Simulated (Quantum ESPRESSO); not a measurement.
# Which phonons couple to the electrons of Pd

Palladium (Pd), cubic, space group Fm3̄m (No. 225), with a = 3.837 Å. Computed with LDA in Quantum ESPRESSO: phonons by linear response on 4 × 4 × 4 wavevectors, at the computed lattice constants.

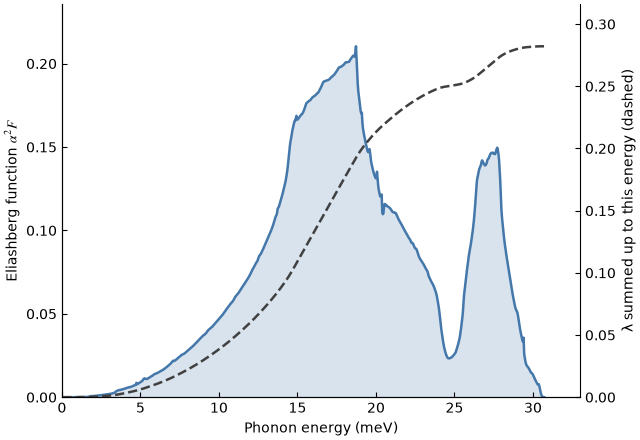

α²F counts the phonons at each energy, weighted by how strongly they scatter electrons at the Fermi level; λ is twice the integral of α²F(ω)/ω. The dashed line ends at λ = 0.28. Half of it comes from phonons under 16.4 meV. The logarithmic mean of the phonon energies, weighted by the coupling, is 15.2 meV.

Measured cost of this study's runs, whether or not they are used above (LDA, Pd, 1 atom, k-mesh 16×16×16, cutoff 82 Ry, q-mesh 4×4×4), on shared hosts:

| program | run | hardware | wall time |
| --- | --- | --- | --- |
| Quantum ESPRESSO's ph.x | phonons by linear response | 4 MPI ranks of Arm Neoverse V2 | 54 min |
| Quantum ESPRESSO's matdyn.x | phonon density of states, Eliashberg function | 1 thread of Arm Neoverse V2 | 31 s |

Each time is that of one step. Some steps read the files of earlier runs, which need not all be listed here.

[This study's Quantum ESPRESSO runs used version 7.5.]
